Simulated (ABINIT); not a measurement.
Input

```
# Pseudopotentials
pp_dirpath "./"
pseudos "Al.GGA_PBE-JTH.xml, N.GGA_PBE-JTH.xml"

# Structure
acell 3*1.0 Angstrom
rprim
     3.1130000000     0.0311300000     0.0000000000
    -1.5295406292     2.6803720820     0.0000000000
     0.0000000000     0.0000000000     4.9810000000
ntypat 2
znucl 13 7
natom 4
typat 1 1 2 2
xred
     0.6666666667     0.3333333333     0.5000000000
     0.3333333333     0.6666666667     0.0000000000
     0.6666666667     0.3333333333     0.8800000000
     0.3333333333     0.6666666667     0.3800000000
chkprim 0
chksymtnons 0
tolsym 1.0e-6

# Plane-wave basis
ecut 26.0
pawecutdg 48.0
pawxcdev 0

# k points
kptopt 1
ngkpt 10 10 6
nshiftk 1
shiftk 0.0 0.0 0.0

# Exchange and correlation
ixc 11

# Bands and occupations
nband 12
occopt 3
tsmear 0.05 eV

# SCF cycle
nstep 100
tolvrs 1.0e-9

# Output
iomode 3
prtwf 0
prteig 0
prtebands 0
enunit 2
prtden 1
prtvha 1
prtvclmb 1
prtpot 1
```

Run with:

```sh
abinit run.abi > log 2>&1
```

Below, planes, directions and counts refer to the conventional cell (a = 3.09 Å, b = 4.98 Å, c = 3.11 Å, α = 90.00°, β = 119.14°, γ = 90.00°).

Space group P2₁; computed pressure about 4 GPa in this cell.

All numbers below come from ABINIT, Kohn-Sham DFT of a periodic cell, PBE, JTH PAW PBE v2.0.

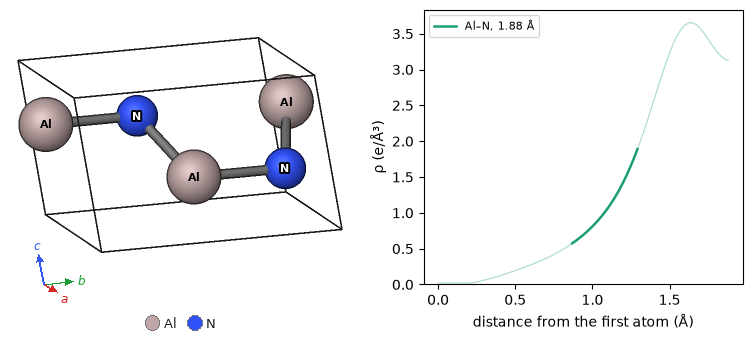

AlN. Valence charge density (pseudo) along straight lines between neighbouring atoms. Thin, pale parts lie inside the atomic spheres. The structure is drawn too.

The density is the valence pseudo-density of a PAW calculation; it isn't the true density close to the nuclei.

> What can be read from the curves?

Al–N (1.88 Å): ρ at the midpoint is about 0.69 e/Å³.

Run time: the PBE single point behind this (4 atoms in its input) took 2.5 min (wall time) on one thread of Arm Neoverse V1. The host was shared with other jobs.
